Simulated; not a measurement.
# SiC (P6_3mc): Br_C, q = +1

Aim: the structure, spin and electronic states of Br_C in SiC (P6_3mc) with charge +1. The model is a cell of 108 host atoms with 1 C taken out and 1 Br put in.

Calculated with an electronic-structure code; plane-wave PAW DFT, r2SCAN; relaxation and single points of a defect supercell at fixed charge in a uniform background.

## 1. Set-up

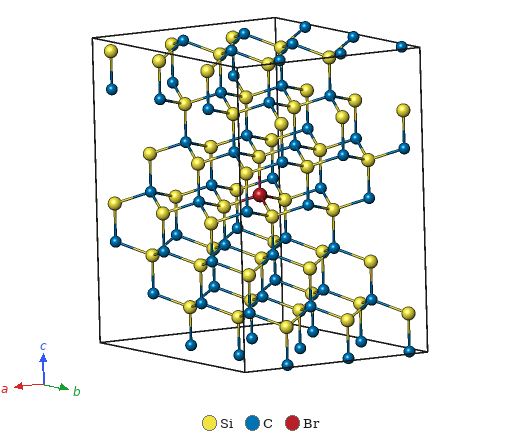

The cell as given, from a free direction (silicon yellow, carbon blue, bromine red). Bonds to atoms that aren't drawn are left out. Some periodic images of atoms are drawn too.

The cell holds 108 atoms: 54 Si, 53 C and 1 Br. Its edges and angles: a = 9.236 Å, b = 9.236 Å, c = 15.108 Å, α = 90.0°, β = 90.0°, γ = 120.0°. It derives from SiC (space group P6_3mc). Nearest the centre at fractional (0.556, 0.444, 0.542): Br59 at 0.00 Å, Si89 at 1.89 Å, Si53 at 1.89 Å, Si101 at 1.89 Å, Si51 at 1.89 Å, C23 at 3.08 Å, C47 at 3.08 Å, C11 at 3.08 Å. The cell carries charge +1.

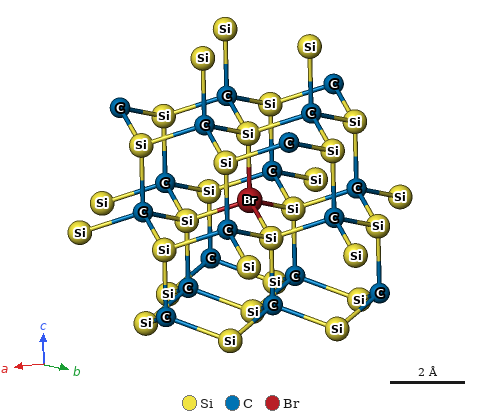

The atoms within 5 Å of the centre.

Screening for the image-charge correction: ε∞ = (7.09, 7.09, 7.35), ε0 = (10.43, 10.43, 10.95), computed on the host (DFPT, PBEsol, on the r2SCAN cell), and a cell off the functional's own equilibrium shifts the ionic part.

The cell's shortest repeat is 9.2 Å.

The total moment is held at 2 μB.

## 2. Relaxing the atoms, r2SCAN

Random displacements of about 0.05 Å break the site symmetry at the start, so that the relaxation can reach a distorted minimum if there is one. Forces are taken at one point at (¼, ¼, ¼). The cell holds 1 electron fewer than the neutral one, with a uniform background that keeps it neutral on the whole. The moment is locked at 2 μB to get this spin state; other moments, where tried, are runs of their own.

qp1_M2.relax/input.yaml

```yaml
crystal:
  lattice:
    - [9.23599493, 0.0, 0.0]
    - [-4.61799746, 7.99860624, 0.0]
    - [0.0, 0.0, 15.1078644]
  atoms:
    - { symbol: Si, position: [0.11111111, 0.22222222, 0.8329854] }
    - { symbol: Si, position: [0.22222222, 0.11111111, 0.3329854] }
    - { symbol: Si, position: [0.22222222, 0.11111111, 0.66650102] }
[... 1 atom line left out ...]
    - { symbol: Si, position: [0.0, 0.0, 0.49972248] }
[... 3 atom lines left out ...]
    - { symbol: C, position: [0.11111111, 0.22222222, 0.70799668] }
[... 1 atom line left out ...]
    - { symbol: C, position: [0.22222222, 0.11111111, 0.54152848] }
[... 2 atom lines left out ...]
    - { symbol: Si, position: [0.22222222, 0.44444444, 0.3329854] }
    - { symbol: Si, position: [0.22222222, 0.44444444, 0.66650102] }
[... 1 atom line left out ...]
    - { symbol: Si, position: [0.0, 0.33333333, 0.49972248] }
[... 5 atom lines left out ...]
    - { symbol: C, position: [0.22222222, 0.44444444, 0.54152848] }
[... 5 atom lines left out ...]
    - { symbol: Si, position: [0.0, 0.66666667, 0.49972248] }
[... 2 atom lines left out ...]
    - { symbol: C, position: [0.0, 0.66666667, 0.37436694] }
[... 4 atom lines left out ...]
    - { symbol: Si, position: [0.44444444, 0.22222222, 0.8329854] }
    - { symbol: Si, position: [0.55555556, 0.11111111, 0.3329854] }
    - { symbol: Si, position: [0.55555556, 0.11111111, 0.66650102] }
[... 1 atom line left out ...]
    - { symbol: Si, position: [0.33333333, 0.0, 0.49972248] }
[... 2 atom lines left out ...]
    - { symbol: C, position: [0.33333333, 0.0, 0.37436694] }
    - { symbol: C, position: [0.44444444, 0.22222222, 0.70799668] }
[... 1 atom line left out ...]
    - { symbol: C, position: [0.55555556, 0.11111111, 0.54152848] }
[... 1 atom line left out ...]
    - { symbol: Si, position: [0.44444444, 0.55555556, 0.8329854] }
    - { symbol: Si, position: [0.55555556, 0.44444444, 0.3329854] }
    - { symbol: Si, position: [0.55555556, 0.44444444, 0.66650102] }
[... 1 atom line left out ...]
    - { symbol: Si, position: [0.33333333, 0.33333333, 0.49972248] }
[... 2 atom lines left out ...]
    - { symbol: C, position: [0.33333333, 0.33333333, 0.37436694] }
    - { symbol: C, position: [0.44444444, 0.55555556, 0.70799668] }
[... 1 atom line left out ...]
    - { symbol: Br, position: [0.55555556, 0.44444444, 0.54152848] }
[... 2 atom lines left out ...]
    - { symbol: Si, position: [0.55555556, 0.77777778, 0.3329854] }
    - { symbol: Si, position: [0.55555556, 0.77777778, 0.66650102] }
[... 1 atom line left out ...]
    - { symbol: Si, position: [0.33333333, 0.66666667, 0.49972248] }
[... 2 atom lines left out ...]
    - { symbol: C, position: [0.33333333, 0.66666667, 0.37436694] }
[... 2 atom lines left out ...]
    - { symbol: C, position: [0.55555556, 0.77777778, 0.54152848] }
[... 5 atom lines left out ...]
    - { symbol: Si, position: [0.66666667, 0.0, 0.49972248] }
[... 3 atom lines left out ...]
    - { symbol: C, position: [0.77777778, 0.22222222, 0.70799668] }
[... 3 atom lines left out ...]
    - { symbol: Si, position: [0.77777778, 0.55555556, 0.8329854] }
    - { symbol: Si, position: [0.88888889, 0.44444444, 0.3329854] }
    - { symbol: Si, position: [0.88888889, 0.44444444, 0.66650102] }
[... 1 atom line left out ...]
    - { symbol: Si, position: [0.66666667, 0.33333333, 0.49972248] }
[... 2 atom lines left out ...]
    - { symbol: C, position: [0.66666667, 0.33333333, 0.37436694] }
    - { symbol: C, position: [0.77777778, 0.55555556, 0.70799668] }
[... 1 atom line left out ...]
    - { symbol: C, position: [0.88888889, 0.44444444, 0.54152848] }
[... 2 atom lines left out ...]
    - { symbol: Si, position: [0.88888889, 0.77777778, 0.3329854] }
    - { symbol: Si, position: [0.88888889, 0.77777778, 0.66650102] }
[... 1 atom line left out ...]
    - { symbol: Si, position: [0.66666667, 0.66666667, 0.49972248] }
[... 2 atom lines left out ...]
    - { symbol: C, position: [0.66666667, 0.66666667, 0.37436694] }
    - { symbol: C, position: [0.77777778, 0.88888889, 0.70799668] }
[... 1 atom line left out ...]
    - { symbol: C, position: [0.88888889, 0.77777778, 0.54152848] }
    - { symbol: C, position: [0.77777778, 0.88888889, 0.04152848] }
  host:
    repeats: [3, 3, 1]
    atoms:
      - { symbol: Si, position: [0.33333333, 0.66666667, 0.8329854] }
      - { symbol: Si, position: [0.66666667, 0.33333333, 0.3329854] }
      # ... 10 more atoms of the perfect host
total_charge: 1
basis:
  ecutwfc: 500
  xc_grid: 2
hamiltonian:
  xc: r2scan
  pseudopotentials: { kind: paw, paw: { folder: soft_1 } }
kpoints:
  mp_grid: { grid: [1, 1, 1], shift: [0.25, 0.25, 0.25] }
magnetization:
  spin_polarized: true
  initial_magnetization: 2
  spin_locking: { lock_magnetization: hard }
scf:
  occupations: { method: fixed }
  max_iter: 60
output:
  forces: true
  charged_corrections:
    epsilon: [7.09, 7.09, 7.35]
    static_epsilon: [10.43, 10.43, 10.95]
    defect_position: [0.555556, 0.444444, 0.541528]
relax:
  f_tol: 0.02
  max_steps: 80
  random_displacement: { amplitude: 0.05, seed: 749 }
checkpoint:
  write: "../qp1_M2.relax.run"
  compress: false
  write_wavefunctions: true
  write_every: 100000
```

Started as:

```bash
$ dft run input.yaml --threads 8 --pin off --max-ram 15073MiB --backend cpu --events-out ev --progress --plain --runs-dir out
```

Numbers of over 12 decimals in the logs are rounded to 6 here.

The log of the run:

```text
[... repeated set-up lines and file paths are left out, and long positions are rounded to six places ...]
Warning: This run holds its total moment fixed (magnetization.spin_locking.lock_magnetization: hard) and mixes its density by anderson or broyden (scf.mixing.algorithm, typed or taken by auto). [...]
Engine: dft, aarch64-unknown-linux-gnu
Pseudopotentials: kind: paw
Pseudopotential: Si, paw, valence charge 4, recommended cutoff 500 eV (meta_gga), soft_1/Si.paw
Pseudopotential: C, paw, valence charge 4, recommended cutoff 500 eV (meta_gga), soft_1/C.paw
Pseudopotential: Br, paw, valence charge 7, recommended cutoff 500 eV (meta_gga), soft_1/Br.paw
Functional definition: r2SCAN
  parameter k0 = 0.174
  parameter k1 = 0.065
  parameter a1 = 4.9479
  exchange = r2scan_x(k0 = k0, k1 = k1, a1 = a1)
  correlation = r2scan_c
Crystal: 108 atoms, lattice volume = 1116.095 Å³
Basis set: ecut = 500 eV, 28399 PW (Γ), exchange–correlation on 144×144×240 points (8 copies of the dense FFT grid, shifted against one another)
Bands: 326, of which v1, the nominal top of the filled ones, is band 217 counted from 1 (216 counted from 0)
Symmetry: 1 space group operations
k-points: 1
Non-local potential: Si, projectors of the file, l = 0: 2, l = 1: 2, l = 2: 1
Non-local potential: C, projectors of the file, l = 0: 2, l = 1: 2, l = 2: 1
Non-local potential: Br, projectors of the file, l = 0: 2, l = 1: 2, l = 2: 2
PAW form: soft (Blöchl's): semilocal exchange-correlation on the pseudo side does not see the compensation charge
PAW frozen core: Si, regenerated for the run's functional (the file was generated under x = pbe(κ = 0.804, μ = 0.219515), c = pbe(β = 0.066725))
PAW frozen core: C, regenerated for the run's functional (the file was generated under x = pbe(κ = 0.804, μ = 0.219515), c = pbe(β = 0.066725))
PAW frozen core: Br, regenerated for the run's functional (the file was generated under x = pbe(κ = 0.804, μ = 0.219515), c = pbe(β = 0.066725))
PAW one-centre angular grid: Si, 302 points (default); XC on 160 Gauss nodes
PAW one-centre angular grid: C, 302 points (default); XC on 219 of its mesh's 2255 points in the sphere
PAW one-centre angular grid: Br, 302 points (default); XC on 160 Gauss nodes
Initial density: superposition of atomic densities (chi_scale 0.1, normalization cell, long waves kept (reshape's long-wave potential 0.42 eV rms))
Starting moments: Σ|m| = 2 μB on 108 of 108 sites
Initial wavefunctions: pseudopotential atomic-orbital guess
Functional: x = r2scan, c = r2scan; τ floored in thin density (d = 2e-4 eV/Å³)
SCF iter   1: F=—  HF=-50751.417755 eV  |F-HF|=—  |Δ(HF+E_count)|=         —  Δρ=7.38e-2 (↑7.28e-2 ↓7.38e-2)  dr2=3.51e2  dr2_τ=7.56e0  dr2_m=1.68e-2  M=2.000 μB ∫|m|=2.001 μB  β_m=1.20  ethr=3.10e-3  ⟨swp⟩=5.0  Hψ=2222  notcnv=0  defer=210
preconditioner: auto → Resta (q_TF=auto, 2.331 Å⁻¹)  ε∞=3.8  [insulator: Δε(μ)=0.436 eV  Ē_g=13.802 eV  n_scr=244 (ndim 8)  ℏωp=23.2 eV  f_vac=0.000  ε∞_Penn≈3.8]
spin=Collinear: Resta preconditioning applied to the charge; magnetization (m = ρ↑ − ρ↓) channel mixes plain (no charge-response kernel on spin).
SCF iter   2: F=—  HF=-50684.452314 eV  |F-HF|=—  |Δ(HF+E_count)|=    6.70e1  Δρ=4.27e-2 (↑4.22e-2 ↓4.27e-2)  dr2=1.08e2  dr2_τ=4.21e-1  dr2_m=4.62e-2  M=2.000 μB ∫|m|=2.264 μB  β_m=1.20  ethr=3.10e-3  ⟨swp⟩=4.0  Hψ=1127  notcnv=0  defer=213  κ⁻¹=1.0e0(r=1)
SCF iter   3: F=—  HF=-50664.421011 eV  |F-HF|=—  |Δ(HF+E_count)|=    2.00e1  Δρ=1.71e-2 (↑1.71e-2 ↓1.68e-2)  dr2=1.00e1  dr2_τ=4.33e-2  dr2_m=5.39e-2  M=2.000 μB ∫|m|=2.481 μB  β_m=1.20  ethr=3.10e-3  ⟨swp⟩=4.5  Hψ=1489  notcnv=0  defer=214  κ⁻¹=8.0e-2(r=2)
SCF iter   4: F=—  HF=-50665.246277 eV  |F-HF|=—  |Δ(HF+E_count)|=   8.25e-1  Δρ=1.13e-2 (↑1.12e-2 ↓1.13e-2)  dr2=3.77e0  dr2_τ=1.70e-2  dr2_m=5.80e-3  M=2.000 μB ∫|m|=2.154 μB  β_m=1.20  ethr=2.31e-3  ⟨swp⟩=4.0  Hψ=1001  notcnv=0  defer=213  κ⁻¹=5.6e-3(r=3)
SCF iter   5: F=—  HF=-50665.730982 eV  |F-HF|=—  |Δ(HF+E_count)|=   4.85e-1  Δρ=3.45e-3 (↑3.40e-3 ↓3.45e-3)  dr2=3.73e-1  dr2_τ=2.54e-3  dr2_m=1.52e-2  M=2.000 μB ∫|m|=2.159 μB  β_m=1.20  ethr=8.70e-4  ⟨swp⟩=5.0  Hψ=898  notcnv=0  defer=214  κ⁻¹=1.2e-3(r=4)
SCF iter   6: F=—  HF=-50665.823834 eV  |F-HF|=—  |Δ(HF+E_count)|=   9.29e-2  Δρ=1.55e-3 (↑1.55e-3 ↓1.52e-3)  dr2=1.02e-1  dr2_τ=4.77e-4  dr2_m=6.32e-4  M=2.000 μB ∫|m|=2.114 μB  β_m=1.20  ethr=8.59e-5  ⟨swp⟩=4.0  Hψ=1111  notcnv=0  defer=214  κ⁻¹=3.7e-4(r=5)
SCF iter   7: F=—  HF=-50665.831607 eV  |F-HF|=—  |Δ(HF+E_count)|=   7.77e-3  Δρ=5.66e-4 (↑5.50e-4 ↓5.66e-4)  dr2=9.61e-3  dr2_τ=1.08e-4  dr2_m=2.72e-4  M=2.000 μB ∫|m|=2.121 μB  β_m=1.20  ethr=2.36e-5  ⟨swp⟩=4.5  Hψ=895  notcnv=0  defer=214  κ⁻¹=6.7e-5(r=6)
SCF iter   8: F=—  HF=-50665.834149 eV  |F-HF|=—  |Δ(HF+E_count)|=   2.54e-3  Δρ=3.35e-4 (↑3.35e-4 ↓3.28e-4)  dr2=2.78e-3  dr2_τ=2.08e-5  dr2_m=1.13e-5  M=2.000 μB ∫|m|=2.108 μB  β_m=1.20  ethr=2.22e-6  ⟨swp⟩=3.5  Hψ=1094  notcnv=0  defer=214  κ⁻¹=4.3e-6(r=7)
SCF iter   9: F=—  HF=-50665.834951 eV  |F-HF|=—  |Δ(HF+E_count)|=   8.03e-4  Δρ=1.58e-4 (↑1.49e-4 ↓1.58e-4)  dr2=5.18e-4  dr2_τ=4.63e-6  dr2_m=1.17e-5  M=2.000 μB ∫|m|=2.109 μB  β_m=1.20  ethr=6.41e-7  ⟨swp⟩=2.5  Hψ=888  notcnv=0  defer=214  κ⁻¹=1.5e-6(r=8)
[...]
relax step  19: F+E_penalty+E_count = -50680.83697350 eV  Δ(F+E_penalty+E_count) = -9.913e-4 eV  max|allowed force component| = 1.427e-2 eV/Å  Δτ_max = 0.0118 Å  (9 SCF iters, accepted)
NSCF: frozen V_eff on 1 k-points
the band table was solved once a step of the walk had ended and its energy, with any forces and stress, was formed, with the checks that follow a solve (3405 applications of the Hamiltonian). They found nothing against the state; [...]
iter 1 solved again at ethr=3.63e-12 eV; its pass at ethr=3.10e-3 eV (dr2=1.57e-8 eV) is discarded
SCF iter   1: F=—  HF=-50680.836973 eV  |F-HF|=—  |Δ(HF+E_count)|=         —  Δρ=7.12e-7 (↑7.12e-7 ↓7.10e-7)  dr2=1.57e-8  dr2_τ=1.03e-10  dr2_m=1.11e-10  M=2.000 μB ∫|m|=2.175 μB  β_m=1.20  ethr=3.63e-12  ⟨swp⟩=1.0  Hψ=1810  notcnv=0
SCF iter   2: F=-50680.836974 eV  HF=-50680.836973 eV  |F-HF|=6.69e-9  |Δ(HF+E_count)|=   6.28e-9  Δρ=5.33e-7 (↑5.31e-7 ↓5.33e-7)  dr2=8.08e-9  dr2_τ=4.81e-11  dr2_m=5.22e-12  M=2.000 μB ∫|m|=2.175 μB  ethr=3.62e-12  ⟨swp⟩=2.5  Hψ=1096  notcnv=0
SCF 20 converged in 2 iterations: F = -50680.836974 eV  dr2 = 8.08e-9
NSCF: frozen V_eff on 1 k-points
the band table was solved once a step of the walk had ended and its energy, with any forces and stress, was formed, with the checks that follow a solve (2108 applications of the Hamiltonian). They found nothing against the state; [...]
SCF converged after 2 iterations
Stability not checked: this state was not tested for a lower state beside it, because the mixer in use, unlike msr1, does not test its closes by its own steps (another_mixer; see scf.mixing.algorithm and scf.lower_state_search)
Magnetization: 2.0000 μB (218.0000 up, 216.0000 down)
Absolute magnetization: 2.1794 μB (∫|ρ↑−ρ↓|, with the PAW one-centre terms)
Spin contamination: 0.0107 ħ² per cell (⟨S²⟩ above its minimum at these occupations)
Per-site moments (μB) at R_I (Å): [(0.000961555, 0.774475), (0.00310846, 0.769043), (0.00493877, 0.772933), [... 105 left out ...]
Free energy (F): -50680.836974 eV
Harris-Foulkes:  -50680.836973 eV  (|F-HF|=6.69e-9)
Internal energy: -50680.836974 eV  (E = F + TS)
E sigma→0 (E₀):  -50680.836974 eV
Fermi energy:    11.647391 (↑ 11.647391, ↓ 9.243866) eV
--- Per-component energies (eV) ---
  E_band       = 1409.364654
  E_kinetic    = 7267.460012
  E_local      = -5122.477352  (includes V_loc(G=0)·N_el)
  E_nonlocal   = 2410.702359
  E_hartree    = 1737.659356
  E_xc         = -5615.073456
  E_vxc        = -6417.833866  (∫ρ·V_xc dr)
  E_paw        = -35710.025425  (= ΣΔE_a)
  E_vpaw       = -502.133633  (= ΣTr[D̂ρ^β])
  E_aug_tail   = 0.000796  (compensation charges beyond the density's cutoff)
  E_vtau       = 298.327582  (kinetic-family band-sum trace: ∫τ·v_τ [+ j·A + Jᵃ·Aᵃ] dr)
  E_ewald      = -15643.484667
  E_core_change = -5.598597  (= ΣΔE_core)
  E_smearing   = -0.000000  (= −TS)
  E_closure    = 0.000000  (closes the sum)
  E_deformation_potential = 18.219463  (in the stress; not in F)
  Σ components = -50680.836974   (vs F -50680.836974, Δ=0.00e0)
--- Forces (eV/Å), atoms counted from 1 ---
  atom   1  Si    -0.00035053     0.00242258     0.00071177
  atom   2  Si     0.00112788     0.00019858    -0.00131669
  [... 8 atoms left out ...]
  atom  11  C      0.00273167    -0.00227581     0.00114660
  [... 11 atoms left out ...]
  atom  23  C     -0.00034509     0.00038618    -0.00003121
  [... 23 atoms left out ...]
  atom  47  C     -0.00024060    -0.00131030    -0.00098284
  [... 3 atoms left out ...]
  atom  51  Si     0.00157337     0.00031288    -0.01454198
  [... 1 atom left out ...]
  atom  53  Si    -0.01355300    -0.00350856    -0.00401175
  [... 5 atoms left out ...]
  atom  59  Br    -0.00060302    -0.00684095     0.00382915
  [... 11 atoms left out ...]
  atom  71  C      0.00179035    -0.00118229    -0.00047683
  [... 17 atoms left out ...]
  atom  89  Si    -0.00327216     0.00148571     0.00066310
  [... 11 atoms left out ...]
  atom 101  Si    -0.00055047    -0.01052975     0.00476511
  [... 5 atoms left out ...]
  atom 107  C     -0.00059855    -0.00433955     0.00083167
  [... 1 atom left out ...]
  max |Σ_I F_I| component: 2.88e-2 eV/Å
--- Charged-cell corrections in eV (Makov–Payne, q = +1.000 e, ε = [10.430, 10.430, 10.950]) ---
  F (periodic)     = -50680.836974  (uncorrected; the corrections below are reported, never added to it)
  E_corr1          = +0.166523  (monopole, q²α_M/2ε̄L, of the cell on which ε is isotropic)
  F Makov-Payne    = -50680.670451  (F + E_corr1; no measured alignment; for a localised charge, not one spread in a band: unchecked)
  no potential alignment in this run, which stands beside a crystal: run the host's input off dft write-host-input, and read the two finished runs by dft place-levels (neither reads a slab, a wire or a sheet, whose cell leaves a vacuum)
--- Band table (eV) ---
  k-point 0 ↑: bands = ["-9.0688", "-6.3347", "-6.0856", "-5.9011", [... 318 left out ...] "18.2567", "18.2951", "18.3162", "18.3376"]
  k-point 0 ↓: bands = ["-9.0185", "-6.2851", "-6.0522", "-5.8496", [... 318 left out ...] "18.2905", "18.3301", "18.3411", "18.3626"]
--- Relaxed structure (19 steps of the walk, 15 accepted, 0 SCFs on fresh bases) ---
  F+E_penalty+E_count = -50680.83697350 eV   max|allowed force component| = 1.427e-2 eV/Å
  atoms:
    - { symbol: Si, position: [0.111779, 0.221520, 0.833765] }
    - { symbol: Si, position: [0.220432, 0.109386, 0.329730] }
    [... 8 atoms left out ...]
    - { symbol: C, position: [0.221168, 0.105594, 0.543908] }
    [... 11 atoms left out ...]
    - { symbol: C, position: [0.220141, 0.447939, 0.543400] }
    [... 23 atoms left out ...]
    - { symbol: C, position: [0.550735, 0.105752, 0.543903] }
    [... 3 atoms left out ...]
    - { symbol: Si, position: [0.556475, 0.444647, 0.694064] }
    [... 1 atom left out ...]
    - { symbol: Si, position: [0.263997, 0.299404, 0.487235] }
    [... 5 atoms left out ...]
    - { symbol: Br, position: [0.551146, 0.438511, 0.541052] }
    [... 11 atoms left out ...]
    - { symbol: C, position: [0.555972, 0.780817, 0.541727] }
    [... 17 atoms left out ...]
    - { symbol: Si, position: [0.703449, 0.298070, 0.486433] }
    [... 11 atoms left out ...]
    - { symbol: Si, position: [0.689718, 0.711621, 0.491499] }
    [... 5 atoms left out ...]
    - { symbol: C, position: [0.893348, 0.780906, 0.542226] }
    [... 1 atom left out ...]
```

Wall time 14 min (8 threads of Arm Neoverse V1, shared host); peak memory 5.5 GiB; 1.8 h of CPU time.

(Part 1 of 2 ends here.)

[Logs are printed without paths, hosts, clocks, repeated set-up lines and the standing remarks that a program may print on its own settings, such as how far it seeks lower states.]

[Hosts, paths, dates, database ids (printed as entryN), source tags and the programs' standing remarks are cut or masked in the printed files.]

[A defect's name tells the site on which it was built; relaxed atoms can leave that site.]

[For some hosts the program warned that the k-mesh of the response run may be too coarse for force constants and the static dielectric constant; such warnings are not shown here.]
